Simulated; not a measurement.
# Thermal expansion of KCl

Sylvite (KCl), cubic, space group Fm3̄m (No. 225), with a = 6.077 Å. Computed with LDA phonons in the quasi-harmonic approximation.

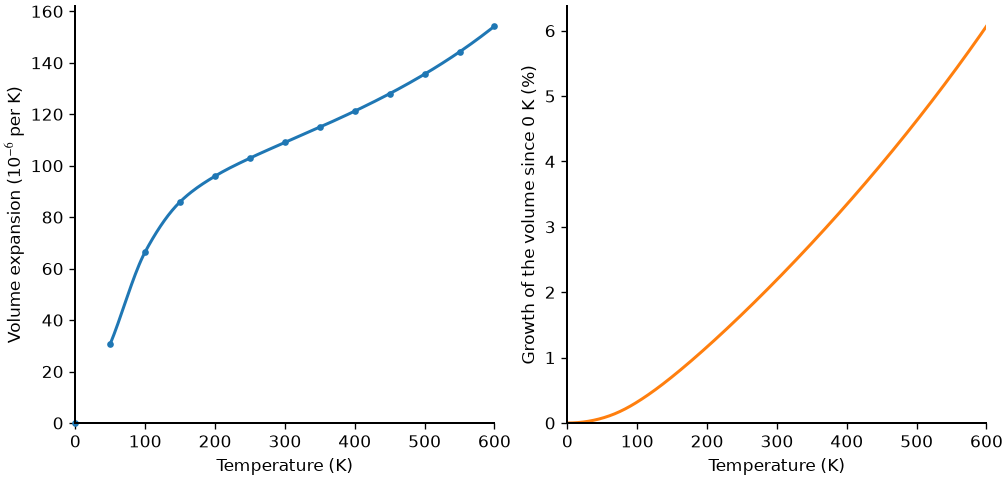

At 300 K the volume grows by 109.0 × 10⁻⁶ per kelvin, which is 36.3 × 10⁻⁶ for a length. From 0 to 600 K the volume grows by 6.07 % in all. The quasi-harmonic approximation behind this lets the phonons depend on the volume and on nothing else, which fails near melting.

Measured cost of this study's runs, whether or not they are used above (unnamed code, LDA, KCl, 2 atoms), all on 4 threads of Arm Neoverse V2, shared host:

| run | k-mesh | cutoff | q-mesh | runs | wall time |
| --- | --- | --- | --- | --- | --- |
| SCF | 6×6×6 | 420 eV | – | 1 | 0.79 s |
| cell relaxation | 6×6×6 | 420 eV | – | 2 | 1 to 1.2 s each |
| cell relaxation | 8×8×8 | 420 eV | – | 1 | 1 s |
| DFPT phonons and thermal expansion | 8×8×8 | 487.2 eV | 2×2×2 | 1 | 2 min |
